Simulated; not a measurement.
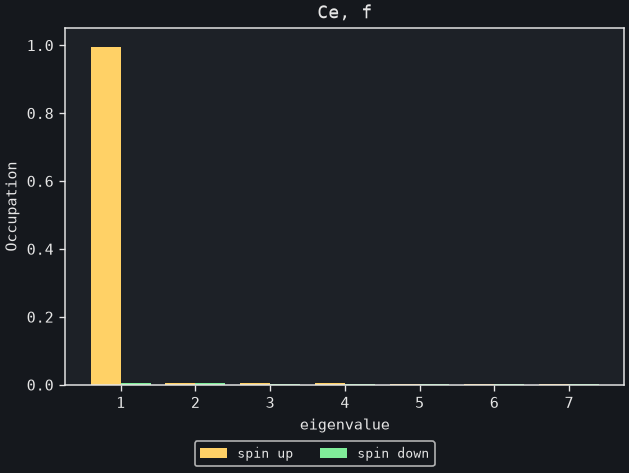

Eigenvalues of the local occupation matrix of the f shell (Löwdin-orthogonalised atomic projectors).

System: CeZn, space group Pm-3m (No. 221), 4 atoms in the cell, a database entry, rescaled.

```xyz
4
Lattice="3.7498 3.7498 0.0000 3.7498 -3.7498 0.0000 0.0000 0.0000 3.7498" Properties=species:S:1:pos:R:3 pbc="T T T"
Zn    0.0000    0.0000    0.0000
Zn    3.7498    0.0000    0.0000
Ce    1.8749   -1.8749    1.8749
Ce    1.8749    1.8749    1.8749
```

Level of theory: DFT with PBE, PAW plane waves, Ueff = 6.81 eV on Ce f, spin-polarised, 5×5×6 k mesh.

Q: How many states of the shell are filled, counting eigenvalues over 0.6?

A: Counting eigenvalues over 0.6 as filled, Ce has 1 filled f state (f¹), 1 up and 0 down; the eigenvalues sum to 1.0.

The run may have settled in a state above the lowest, so this need not be the ground state.

The run behind this (4 atoms in its input) took 11 min (wall time) on one thread of Arm Neoverse V1, with a peak memory of 1.3 GiB. The host was shared, so the time is rough. The program was a development build.
